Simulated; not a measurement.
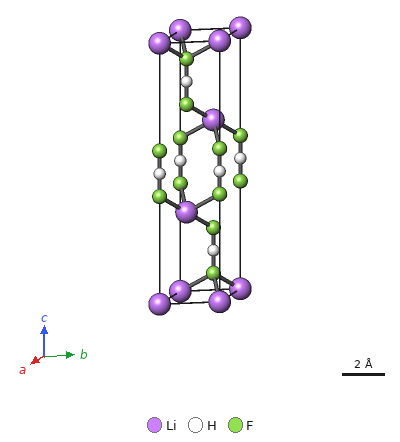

Figure 1. The structure (ball-and-stick view of the cell 3 times as large as that of the calculation, set on its symmetry axes, seen slightly off an axis). An atom can appear more than once, as a periodic image. Near neighbours in the periodic cell (some may lie outside the picture): Li has 6 F at 2.00 Å; H has 2 F at 1.14 Å; F has 1 H at 1.14 Å and 3 Li at 2.00 Å.

Phonon calculation of LiHF$_{2}$

- system: LiHF$_{2}$ (R-3m, 4 atoms in the cell)
- method: DFT, PBEsol, all-electron LAPW, scalar-relativistic; harmonic phonons by finite displacements, no spin polarisation

The structure derives from a Materials Project entry. It belongs to a series of runs on one base structure; here: volume scaled by 0.980.

## Input file
```yaml
crystal:
  lattice:
    - [1.48549024637, 0.85764819362, 4.35019364521]
    - [-1.48549024637, 0.85764819362, 4.35019364521]
    - [0.0, -1.71529638724, 4.35019364521]
  atoms:
    - { symbol: Li, position: [0.0, 0.0, 0.0] }
    - { symbol: H, position: [0.5, 0.5, 0.5] }
    - { symbol: F, position: [0.41278115149, 0.41278115149, 0.41278115149] }
    - { symbol: F, position: [0.58721884851, 0.58721884851, 0.58721884851] }
kpoints:
  mp_grid: { grid: [8, 8, 8] }
scf:
  occupations: { method: fixed }
hamiltonian:
  xc: pbesol
  pseudopotentials: { kind: all_electron, lapw: { basis_error: 0.0005 } }
phonons:
  supercell: [1, 1, 1]
```

Run on 1 thread of Arm Neoverse V1, 24 GiB of memory available, shared host.

Launched with:
```bash
dft run input.yaml --threads 1 --pin off --max-ram 3072MiB --backend cpu --events-out ev --progress --plain --runs-dir out
```

## Log
```
LAPW: plane waves up to 14.016 Å⁻¹, error target 5.0e-4 eV per atom; small_component_spin mean_spin; H in spheres of 0.388 Å, 1 of its electrons in bands, Dirac shells []; Li in spheres of 0.716 Å, 3 of its electrons in bands, Dirac shells []; F in spheres of 0.716 Å, 9 of its electrons in bands, Dirac shells [] (how accurate: hamiltonian.pseudopotentials.lapw.basis_error, Limitations)
Engine: dft, aarch64-unknown-linux-gnu
Pseudopotentials: kind: all_electron
Pseudopotential: Li, LAPW, valence charge 3, lapw/all_electron/scalar/gaussian/Li, Koelling and Harmon's equation, gaussian nucleus
Pseudopotential: H, LAPW, valence charge 1, lapw/all_electron/scalar/gaussian/H, Koelling and Harmon's equation, gaussian nucleus
Pseudopotential: F, LAPW, valence charge 9, lapw/all_electron/scalar/gaussian/F, Koelling and Harmon's equation, gaussian nucleus
Functional definition: PBEsol
  exchange = pbesol_x
  correlation = pbesol_c
davidson cushion auto → on  (no smearing: the cushion is to keep the highest requested band from converging to the state above it; pin scf.eigensolver.cushion to override)
Crystal: 4 atoms, lattice volume = 33.254 Å³
Basis set: ecut = 748.4781506367611 eV, 1561 PW (Γ), FFT grids on a1−a3, a2−a3, a3, exchange–correlation at level 2
Bands: 15, of which v1, the nominal top of the filled ones, is band 11 counted from 1 (10 counted from 0)
Symmetry: 12 space group operations
k-points: 65 of 512
Non-local potential: Li, projectors of the file, none
Non-local potential: H, projectors of the file, none
Non-local potential: F, projectors of the file, none
Initial density: superposition of atomic densities (chi_scale 0.1, normalization cell, long waves kept (reshape's long-wave potential 0.09 eV rms))
Initial wavefunctions: plane waves of lowest kinetic energy (no species holds an atomic orbital)
Functional: x = pbesol(κ = 0.804, μ = 0.12345679012345678), c = pbesol(β = 0.046)
iter 1 solved again at ethr=1.10e-2 eV; its pass at ethr=1.00e-1 eV (dr2=2.41e0 eV) is discarded
SCF iter   1: F=—  HF=-5645.263033 eV  |F-HF|=—  |Δ(HF+E_count)|=         —  Δρ=8.30e-2  dr2=2.41e0  ethr=1.10e-2  ⟨swp⟩=2.0  Hψ=6825  notcnv=0
preconditioner: auto → none  [insulator: Δε(μ)=9.659 eV  Ē_g=21.981 eV  n_scr=8 (ndim 8)  ℏωp=25.8 eV  f_vac=0.000  ε∞_Penn≈2.4]
iter 2 solved again at ethr=3.40e-4 eV; its pass at ethr=1.10e-2 eV (dr2=7.47e-2 eV) is discarded
SCF iter   2: F=—  HF=-5644.303807 eV  |F-HF|=—  |Δ(HF+E_count)|=   9.59e-1  Δρ=2.45e-2  dr2=7.49e-2  ethr=3.40e-4  ⟨swp⟩=2.0  Hψ=5512  notcnv=0
SCF iter   3: F=—  HF=-5644.213813 eV  |F-HF|=—  |Δ(HF+E_count)|=   9.00e-2  Δρ=1.07e-2  dr2=3.73e-2  ethr=3.40e-4  ⟨swp⟩=3.0  Hψ=3438  notcnv=0
SCF iter   4: F=—  HF=-5644.218912 eV  |F-HF|=—  |Δ(HF+E_count)|=         —  Δρ=1.74e-3  dr2=1.10e-3  ethr=1.69e-4  ⟨swp⟩=3.0  Hψ=3168  notcnv=0
the basis was enlarged: its passes take 81.4 KiB over the memory plan, 1 of 1 planned eigensolver slots
SCF iter   5: F=—  HF=-5644.219369 eV  |F-HF|=—  |Δ(HF+E_count)|=   4.57e-4  Δρ=3.04e-4  dr2=1.43e-5  ethr=4.98e-6  ⟨swp⟩=3.0  Hψ=3447  notcnv=0
SCF iter   6: F=—  HF=-5644.219406 eV  |F-HF|=—  |Δ(HF+E_count)|=   3.71e-5  Δρ=1.99e-5  dr2=1.02e-7  ethr=6.48e-8  ⟨swp⟩=4.0  Hψ=3696  notcnv=0
SCF iter   7: F=-5644.219406 eV  HF=-5644.219406 eV  |F-HF|=1.78e-9  |Δ(HF+E_count)|=   1.17e-8  Δρ=1.97e-6  dr2=7.18e-10  ethr=4.63e-10  ⟨swp⟩=3.0  Hψ=3513  notcnv=0
SCF 1 converged in 7 iterations: F = -5644.219406 eV  dr2 = 7.18e-10
Symmetry: 2 space group operations
k-points: 150 of 512 (time reversal used)
Initial density: handed on by an earlier stage of this run
Initial wavefunctions: plane waves of lowest kinetic energy (no species holds an atomic orbital; no wavefunctions were taken with the density)
iter 1 solved again at ethr=1.62e-7 eV; its pass at ethr=1.00e-1 eV (dr2=3.56e-5 eV) is discarded
SCF iter   1: F=—  HF=-5644.219276 eV  |F-HF|=—  |Δ(HF+E_count)|=         —  Δρ=1.93e-4  dr2=1.06e-5  ethr=1.62e-7  ⟨swp⟩=5.5  Hψ=20274  notcnv=0
preconditioner: auto → none  [insulator: Δε(μ)=8.200 eV  Ē_g=20.917 eV  n_scr=8 (ndim 8)  ℏωp=25.8 eV  f_vac=0.130  ε∞_Penn≈2.5]
SCF iter   2: F=—  HF=-5644.219272 eV  |F-HF|=—  |Δ(HF+E_count)|=   3.81e-6  Δρ=7.89e-5  dr2=1.89e-6  ethr=4.80e-8  ⟨swp⟩=3.0  Hψ=7058  notcnv=0  defer=1
SCF iter   3: F=—  HF=-5644.219273 eV  |F-HF|=—  |Δ(HF+E_count)|=   1.97e-7  Δρ=4.38e-5  dr2=5.02e-7  ethr=8.60e-9  ⟨swp⟩=3.0  Hψ=7456  notcnv=0  defer=1
iter 4 solved again at ethr=4.39e-11 eV; its pass at ethr=2.28e-9 eV (dr2=9.66e-9 eV) is discarded
SCF iter   4: F=—  HF=-5644.219273 eV  |F-HF|=—  |Δ(HF+E_count)|=   7.54e-8  Δρ=7.35e-6  dr2=9.82e-9  ethr=4.39e-11  ⟨swp⟩=2.0  Hψ=12509  notcnv=0
SCF iter   5: F=-5644.219273 eV  HF=-5644.219273 eV  |F-HF|=1.14e-10  |Δ(HF+E_count)|=   9.68e-9  Δρ=8.26e-7  dr2=1.05e-10  ethr=4.39e-11  ⟨swp⟩=3.5  Hψ=7845  notcnv=0
SCF 2 converged in 5 iterations: F = -5644.219273 eV  dr2 = 1.05e-10
iter 1 solved again at ethr=8.27e-7 eV; its pass at ethr=1.00e-1 eV (dr2=1.82e-4 eV) is discarded
SCF iter   1: F=—  HF=-5644.219112 eV  |F-HF|=—  |Δ(HF+E_count)|=         —  Δρ=6.96e-4  dr2=1.57e-4  ethr=8.27e-7  ⟨swp⟩=5.1  Hψ=18944  notcnv=0
preconditioner: auto → none  [insulator: Δε(μ)=8.201 eV  Ē_g=20.917 eV  n_scr=8 (ndim 8)  ℏωp=25.8 eV  f_vac=0.130  ε∞_Penn≈2.5]
SCF iter   2: F=—  HF=-5644.219077 eV  |F-HF|=—  |Δ(HF+E_count)|=   3.53e-5  Δρ=4.09e-4  dr2=2.66e-5  ethr=7.16e-7  ⟨swp⟩=3.0  Hψ=7395  notcnv=0
SCF iter   3: F=—  HF=-5644.219068 eV  |F-HF|=—  |Δ(HF+E_count)|=   9.19e-6  Δρ=1.78e-4  dr2=7.28e-6  ethr=1.21e-7  ⟨swp⟩=3.0  Hψ=7084  notcnv=0
SCF iter   4: F=—  HF=-5644.219068 eV  |F-HF|=—  |Δ(HF+E_count)|=   1.60e-8  Δρ=6.52e-5  dr2=8.57e-7  ethr=3.31e-8  ⟨swp⟩=3.0  Hψ=7292  notcnv=0
iter 5 solved again at ethr=1.27e-10 eV; its pass at ethr=3.90e-9 eV (dr2=2.78e-8 eV) is discarded
SCF iter   5: F=—  HF=-5644.219068 eV  |F-HF|=—  |Δ(HF+E_count)|=   1.63e-7  Δρ=1.21e-5  dr2=2.78e-8  ethr=1.27e-10  ⟨swp⟩=2.0  Hψ=12452  notcnv=0  defer=3
SCF iter   6: F=-5644.219068 eV  HF=-5644.219068 eV  |F-HF|=4.64e-11  |Δ(HF+E_count)|=   8.59e-9  Δρ=1.11e-6  dr2=2.42e-10  ethr=1.26e-10  ⟨swp⟩=3.0  Hψ=7449  notcnv=0  defer=3
SCF 3 converged in 6 iterations: F = -5644.219068 eV  dr2 = 2.42e-10
iter 1 solved again at ethr=6.86e-7 eV; its pass at ethr=1.00e-1 eV (dr2=1.51e-4 eV) is discarded
SCF iter   1: F=—  HF=-5644.219028 eV  |F-HF|=—  |Δ(HF+E_count)|=         —  Δρ=7.83e-4  dr2=2.08e-4  ethr=6.86e-7  ⟨swp⟩=5.2  Hψ=19279  notcnv=0
preconditioner: auto → none  [insulator: Δε(μ)=8.207 eV  Ē_g=20.932 eV  n_scr=8 (ndim 8)  ℏωp=25.8 eV  f_vac=0.130  ε∞_Penn≈2.5]
SCF iter   2: F=—  HF=-5644.218950 eV  |F-HF|=—  |Δ(HF+E_count)|=   7.83e-5  Δρ=3.06e-4  dr2=1.95e-5  ethr=6.86e-7  ⟨swp⟩=3.0  Hψ=7886  notcnv=0
SCF iter   3: F=—  HF=-5644.218945 eV  |F-HF|=—  |Δ(HF+E_count)|=   4.84e-6  Δρ=1.33e-4  dr2=3.76e-6  ethr=8.85e-8  ⟨swp⟩=2.4  Hψ=6832  notcnv=0
iter 4 solved again at ethr=1.55e-9 eV; its pass at ethr=1.71e-8 eV (dr2=3.40e-7 eV) is discarded
SCF iter   4: F=—  HF=-5644.218944 eV  |F-HF|=—  |Δ(HF+E_count)|=   1.15e-6  Δρ=5.12e-5  dr2=3.39e-7  ethr=1.55e-9  ⟨swp⟩=2.0  Hψ=12473  notcnv=0
SCF iter   5: F=—  HF=-5644.218944 eV  |F-HF|=—  |Δ(HF+E_count)|=   3.35e-8  Δρ=1.23e-5  dr2=1.80e-8  ethr=1.54e-9  ⟨swp⟩=3.0  Hψ=7025  notcnv=0
SCF iter   6: F=—  HF=-5644.218944 eV  |F-HF|=—  |Δ(HF+E_count)|=   2.79e-9  Δρ=3.24e-6  dr2=1.45e-9  ethr=8.17e-11  ⟨swp⟩=3.0  Hψ=7538  notcnv=0
SCF iter   7: F=-5644.218944 eV  HF=-5644.218944 eV  |F-HF|=6.55e-11  |Δ(HF+E_count)|=  4.15e-10  Δρ=7.00e-7  dr2=6.21e-11  ethr=7.07e-12 (applied; sched 6.60e-12)  ⟨swp⟩=3.0  Hψ=7349  notcnv=0
SCF 4 converged in 7 iterations: F = -5644.218944 eV  dr2 = 6.21e-11
iter 1 solved again at ethr=1.43e-6 eV; its pass at ethr=1.00e-1 eV (dr2=3.15e-4 eV) is discarded
SCF iter   1: F=—  HF=-5644.219188 eV  |F-HF|=—  |Δ(HF+E_count)|=         —  Δρ=7.85e-4  dr2=2.10e-4  ethr=1.43e-6  ⟨swp⟩=5.0  Hψ=18549  notcnv=0
preconditioner: auto → none  [insulator: Δε(μ)=8.185 eV  Ē_g=20.903 eV  n_scr=8 (ndim 8)  ℏωp=25.8 eV  f_vac=0.131  ε∞_Penn≈2.5]
iter 2 solved again at ethr=8.94e-8 eV; its pass at ethr=9.52e-7 eV (dr2=1.97e-5 eV) is discarded
SCF iter   2: F=—  HF=-5644.219109 eV  |F-HF|=—  |Δ(HF+E_count)|=   7.83e-5  Δρ=3.07e-4  dr2=1.96e-5  ethr=8.94e-8  ⟨swp⟩=2.0  Hψ=12345  notcnv=0
SCF iter   3: F=—  HF=-5644.219105 eV  |F-HF|=—  |Δ(HF+E_count)|=   4.66e-6  Δρ=1.35e-4  dr2=3.88e-6  ethr=8.90e-8  ⟨swp⟩=2.5  Hψ=6850  notcnv=0
SCF iter   4: F=—  HF=-5644.219103 eV  |F-HF|=—  |Δ(HF+E_count)|=   1.19e-6  Δρ=5.17e-5  dr2=3.43e-7  ethr=1.76e-8  ⟨swp⟩=3.0  Hψ=7373  notcnv=0
SCF iter   5: F=—  HF=-5644.219104 eV  |F-HF|=—  |Δ(HF+E_count)|=   4.38e-8  Δρ=1.22e-5  dr2=1.76e-8  ethr=1.56e-9  ⟨swp⟩=3.0  Hψ=7008  notcnv=0
SCF iter   6: F=—  HF=-5644.219104 eV  |F-HF|=—  |Δ(HF+E_count)|=   4.20e-9  Δρ=3.28e-6  dr2=1.54e-9  ethr=8.00e-11  ⟨swp⟩=3.0  Hψ=7599  notcnv=0
SCF iter   7: F=-5644.219104 eV  HF=-5644.219104 eV  |F-HF|=6.64e-11  |Δ(HF+E_count)|=  3.00e-10  Δρ=6.87e-7  dr2=6.00e-11  ethr=7.22e-12 (applied; sched 6.99e-12)  ⟨swp⟩=3.0  Hψ=7351  notcnv=0
SCF 5 converged in 7 iterations: F = -5644.219104 eV  dr2 = 6.00e-11
SCF converged after 7 iterations
Free energy (F): -5644.219406 eV
Harris-Foulkes:  -5644.219406 eV  (|F-HF|=1.78e-9)
Internal energy: -5644.219406 eV  (E = F + TS)
E sigma→0 (E₀):  -5644.219406 eV
Fermi energy:    -1.058090 eV
--- Per-component energies (eV) ---
  E_band       = -2799.961402
  E_kinetic    = 5635.460515
  E_xc         = -610.226048
  E_electrostatic = -10669.453873  (all electrons and nuclei)
  E_smearing   = -0.000000  (= −TS)
  E_closure    = 0.000000  (closes the sum)
  E_atoms      = -5625.507567  (free atoms, spherical and without spin; not in F)
  Σ components = -5644.219406   (vs F -5644.219406, Δ=0.00e0)
  Basis errors (estimates in eV, not in F): energy 2.4e-4 per atom: plane waves 2.3e-4 (1.4e-4 summed), levels above the bands 0.0e0, relativity 1.9e-8, radial functions 1.8e-5, core shells 0.0e0; eigenvalues (radial functions only) 2.0e-4; not estimated: angular momenta, meshes, grids; target (lapw.basis_error) 5.0e-4; muffin-tin radii H 0.388 Å, Li 0.716 Å, F 0.716 Å
--- Forces (eV/Å), atoms counted from 1 ---
  atom   1  Li     0.00000000     0.00000000    -0.00000000
  atom   2  H     -0.00000000     0.00000000     0.00000000
  atom   3  F      0.00000000    -0.00000000    -0.01379287
  atom   4  F     -0.00000000     0.00000000     0.01379287
  max |Σ_I F_I| component: 1.39e-17 eV/Å
--- Band table (eV; the first three rows and the last of 65) ---
  k-point 0: bands = ["-650.1663", "-650.1663", "-40.9166", "-22.0037", "-20.5188", "-6.7589", "-1.4681", "-1.4681", "-1.2835", "-1.2752", "-1.2752", "7.1430", "11.9119", "16.0165", "17.4865"]
  k-point 1: bands = ["-650.1663", "-650.1663", "-40.9123", "-21.9600", "-20.5007", "-6.6865", "-1.8673", "-1.5265", "-1.5023", "-1.3280", "-1.2478", "7.6093", "12.3923", "15.8521", "17.1950"]
  k-point 2: bands = ["-650.1663", "-650.1663", "-40.9021", "-21.8512", "-20.4581", "-6.5106", "-2.6343", "-1.9264", "-1.6559", "-1.4618", "-1.3526", "8.7051", "13.5358", "15.0855", "16.7893"]
  k-point 64: bands = ["-650.1663", "-650.1663", "-40.9163", "-21.7435", "-20.8744", "-5.6351", "-2.8314", "-1.6711", "-1.6711", "-1.0581", "-1.0581", "8.1153", "11.2278", "14.8855", "18.4967"]
--- Phonons: 4 displaced members + reference (amplitude 0.01 Å, Σ member SCF iterations 25) ---
  symmetry images taken by strict's conditions (phonons.symmetry_images: auto; settled by no image being taken that strict refuses)
  ASR residual: 2.552e-3 → 0.000e0 eV/Å²; symmetrization residual: 1.208e-3 eV/Å²
  largest component of a force at the reference: 1.4e-2 eV/Å
  ASR residual per site (eV/Å²): 1.28e-3 2.55e-3 2.30e-3 2.30e-3
  Γ frequencies (cm⁻¹): 0.00 0.00 0.00 160.41 160.41 305.98 305.98 320.29 681.89 1129.95 1129.95 1754.84
  density of states and harmonic sums: on the 24×24×24 q-mesh, interpolated from the force constants of a 1×1×1 supercell (no non-analytic term)
  largest difference from the sums on the solved wave vectors: F 4.92e-1 eV, S 7.50e-4 and C_V 2.58e-4 eV/K
  zero-point energy: 0.388809 eV/cell   skipped modes (ω ≤ 0): 3   left out of the sums: 1.81e-5 of the cell's modes: C_V's classical limit lies that fraction below 3 k_B per atom; for a crystal, a wire or a layer, F and S can be off by more, and a phonons.interpolated_qmesh denser along its periods is the remedy for the sampling
```

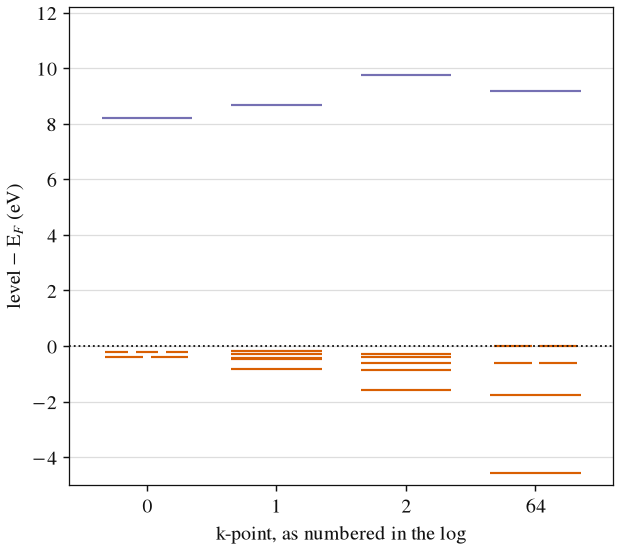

Figure 2. Kohn–Sham levels near the Fermi level (dotted) at the few k-points that the log prints; levels within 0.02 eV of each other stand side by side. Among these points the highest filled and lowest empty levels are 8.20 eV apart, which is the gap on the mesh.

## Results in brief

```json
{"quantity": "outcome", "value": "converged"}
{"quantity": "space group (tolerance 0.01 Å)", "value": "R-3m (166)"}
{"quantity": "electrons in bands (core shells apart)", "value": "22"}
{"quantity": "free energy", "value": "−5644.2194 eV"}
{"quantity": "Fermi energy", "value": "−1.058 eV"}
{"quantity": "gap on the k-point mesh", "value": "8.20 eV"}
{"quantity": "largest force (length of the vector)", "value": "0.014 eV/Å"}
{"quantity": "wall time", "value": "8 min"}
{"quantity": "peak memory", "value": "0.91 GiB"}
```
